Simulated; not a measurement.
System: Li.

```
Li
1.0
     3.01108    0.00000    0.00000
    -1.50554    2.60767    0.00000
     0.00000    0.00000    4.93909
Li
2
Direct
  0.33333 0.66667 0.25000
  0.66667 0.33333 0.75000
```

Space group P6₃/mmc; changed on purpose from its base cell (volume × 1.06, shape and atoms relaxed).

The calculation used an electronic-structure code, DFT PBE+D3(BJ), scalar-relativistic, plane waves, PAW.

> Predict the valence pseudo-density and electron localisation function between the atoms.

Li–Li (3.02 Å): ρ is about 0.06 e/Å³ halfway; the ELF reaches about 0.55 near the midpoint.
The ELF has a maximum of about 0.70 in the space between the atoms, 2.1 Å from six Li atoms, on no atom or two-centre bond.

> Metal or insulator at this level of theory?

It is gapless in this calculation (a metal or semimetal).

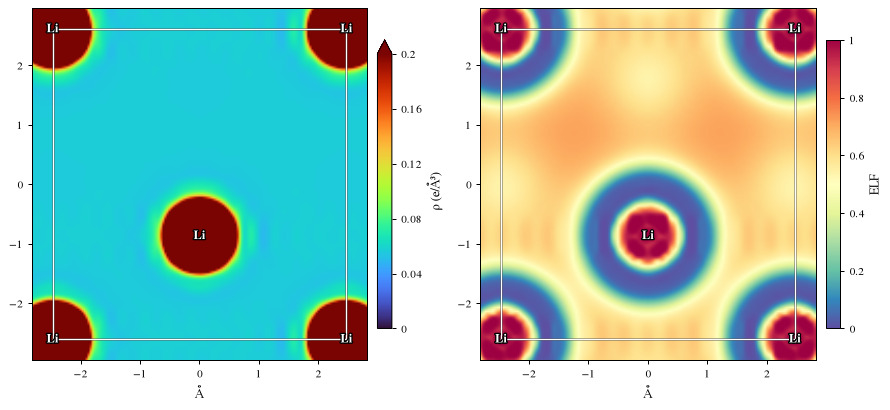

Computed valence pseudo-density and electron localisation function on the (110) plane of the conventional cell, in this order. 

The density is the valence pseudo-density of a PAW calculation; it isn't the true density close to the nuclei.

Timing: the PBE+D3(BJ) fixed-volume relaxation behind this (2 atoms in its input) needed 6.9 s on one thread (processor not recorded). The command was `dft run input.yaml --threads 1 --pin off --max-ram 2560MiB --backend cpu --events-out ev --progress --plain --runs-dir out`. The program was a development build.
